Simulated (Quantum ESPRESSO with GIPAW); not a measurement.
# Chemical-shift anisotropy of ¹⁹F in Rb₂ZrF₆

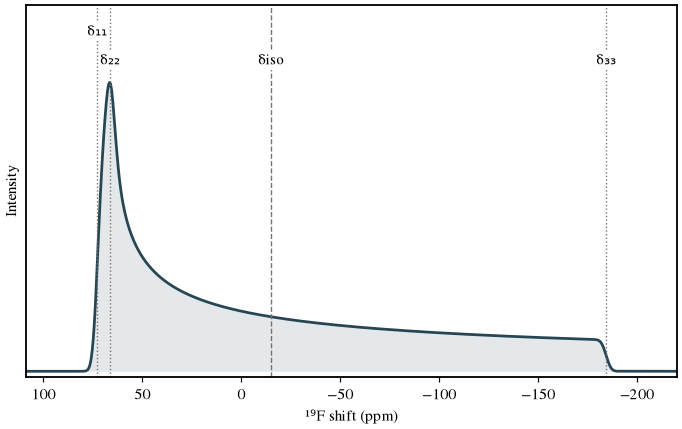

Rb₂ZrF₆, trigonal, space group P3̄m1 (No. 164). GIPAW with PBEsol, as programmed for Quantum ESPRESSO, gave the shielding tensors, after the atoms had been relaxed in the given cell. A straight line, fitted to 14 measured shifts of other solids with a scatter of 7.1 ppm, turns shielding into shift; the zero is CFCl₃. The plot shows what the F site would give in a powder that doesn't spin, from the shielding tensor alone; couplings to other nuclei are left out, and 4.7 ppm of broadening is added. The tensor is scaled by the slope of the line, as the shift is.

Each F atom has one Zr and four Rb at 2.02 to 3.19 Å. The pattern begins at δ₁₁ = 72.7 ppm, peaks at δ₂₂ = 66.2 ppm and ends at δ₃₃ = −184.5 ppm: the shifts with the field along each of the tensor's own axes. The span is 257.2 ppm and the skew 0.95. Fast spinning at the magic angle would gather all this into one line at the mean, −15.2 ppm. The most shielded direction (δ₃₃) points along the short bond to Zr.

Unless a measurement is named, the values are calculated.

Measured cost of this study's runs, whether or not they are used above (PBEsol, Rb2ZrF6, 9 atoms, k-mesh 3×3×3, cutoff 55 Ry), all on 4 MPI ranks of Arm Neoverse V1, shared host:

| program | run | wall time |
| --- | --- | --- |
| Quantum ESPRESSO's pw.x | SCF | 32 s |
| Quantum ESPRESSO's gipaw.x | NMR shieldings | 4.7 min |

Each time is that of one step. Some steps read the files of earlier runs, which need not all be listed here.

[This study's Quantum ESPRESSO runs used a patched development version (8.0dev).]
